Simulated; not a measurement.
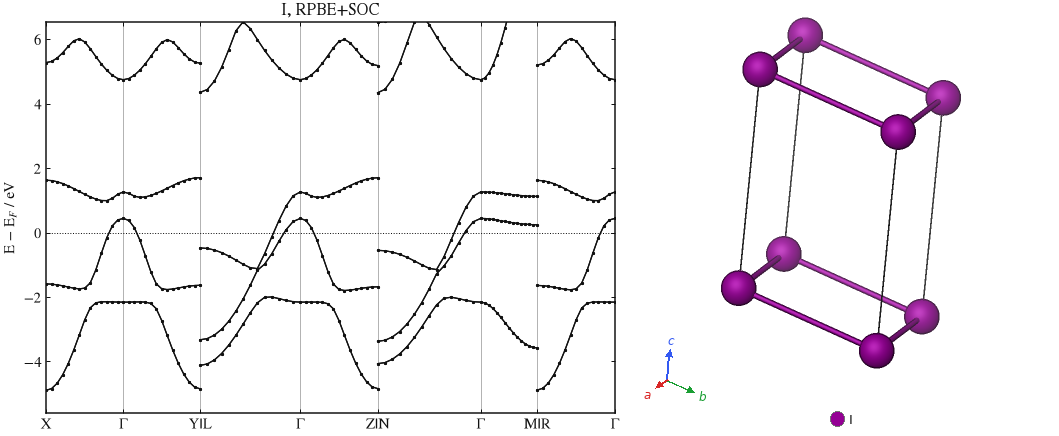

Band structure, beside the structure. Energies are counted from the Fermi level.

System: I, space group P-1, 1 atom in the cell, cell strained at random at fixed volume.

```cif
data_structure
_symmetry_space_group_name_H-M 'P 1'
_symmetry_Int_Tables_number 1
_cell_length_a 4.7212
_cell_length_b 4.7734
_cell_length_c 4.7796
_cell_angle_alpha 139.750
_cell_angle_beta 139.825
_cell_angle_gamma 57.477
_cell_volume 44.63
loop_
_atom_site_label
_atom_site_type_symbol
_atom_site_fract_x
_atom_site_fract_y
_atom_site_fract_z
_atom_site_occupancy
I1 I 0.00000 0.00000 0.00000 1
```

Computed with an electronic-structure code: RPBE, built-in PAW, non-collinear spin, ferromagnetic start whose moments vanish, spin-orbit coupling, 7×7×9 k mesh, 420 eV cutoff.

Metal, semiconductor or insulator?

A metal: 4 spinor bands cross the Fermi level along this path (the two partners of a degenerate pair count as two).

Which levels at Γ lie nearest to the Fermi level?

At Γ the nearest levels lie 2.16 eV below and 0.44 eV above the Fermi level.

On which lines of the path do bands cross the Fermi level?

Bands cross the Fermi level on X–Γ, Γ–Y, L–Γ, Γ–Z, N–Γ and R–Γ, and not on Γ–M.

The potentials were made for another functional.

Timing: the RPBE band structure with spin-orbit coupling behind this took 63 s on 2 threads of Arm Neoverse V2. The host was shared, and the program was a development build.
